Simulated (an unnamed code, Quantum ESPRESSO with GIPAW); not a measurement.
# Second-order quadrupolar lines: ²⁷Al in AlH₃O₃

AlH₃O₃ in the triclinic space group P1. The magnetic shielding tensors come from a GIPAW calculation (PBEsol, Quantum ESPRESSO), after the atoms had been relaxed in the given cell. The field gradients at the nuclei come from a PBEsol calculation by the unnamed code on the same atoms. ²⁷Al has spin 5/2. Drawn is its central transition under fast spinning, to second order in the quadrupolar coupling, with 0.25 ppm of broadening; dotted lines mark the isotropic shifts.

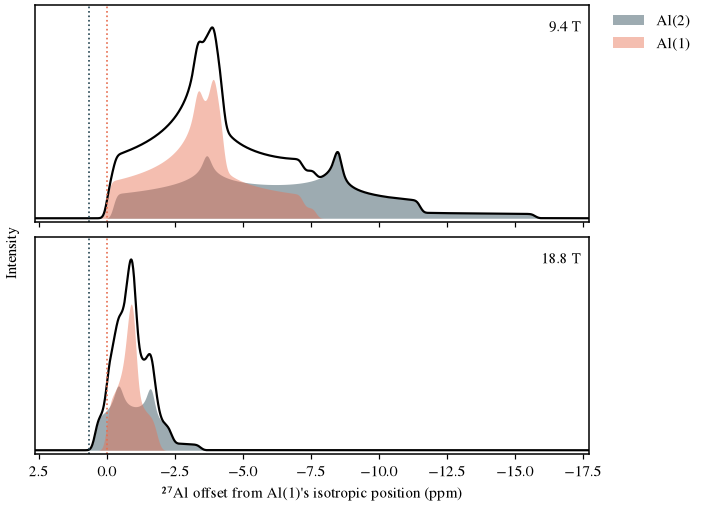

| site | neighbours | atoms in the computed cell | offset (ppm) | C_Q (MHz) | η |
| --- | --- | --- | --- | --- | --- |
| Al(2) | six O at 1.87 to 1.97 Å | 1 | 0.6 | 3.41 | 0.37 |
| Al(1) | six O at 1.88 to 1.96 Å | 1 | 0.0 | 2.23 | 0.85 |

The steps and horns of the line aren't separate sites; they belong to crystallites turned differently against the field. The second-order effect pulls the line to the right of its isotropic position, the centre of gravity of Al(2) by 6.7 ppm at 9.4 T and by 1.7 ppm at 18.8 T. In ppm it falls with the square of the field, so the line also narrows by the same factor, 4.0. Al(2) has the larger coupling and therefore the broader line of the two. NMR of AlH₃O₃ has been measured on another structure (P2₁/c).

Wall times in the study that this comes from, which may hold more runs than are used here (PBEsol, AlH3O3, 14 atoms, k-mesh 4×4×4), on shared hosts:

| program | run | cutoff | hardware | wall time |
| --- | --- | --- | --- | --- |
| unnamed code | SCF and fields at the nuclei | 420 eV | 4 threads of Arm Neoverse V2 | 2.3 s |

Each time is that of one step. Some steps read the files of earlier runs, which need not all be listed here.

[This study's Quantum ESPRESSO runs used a patched development version (8.0dev).]
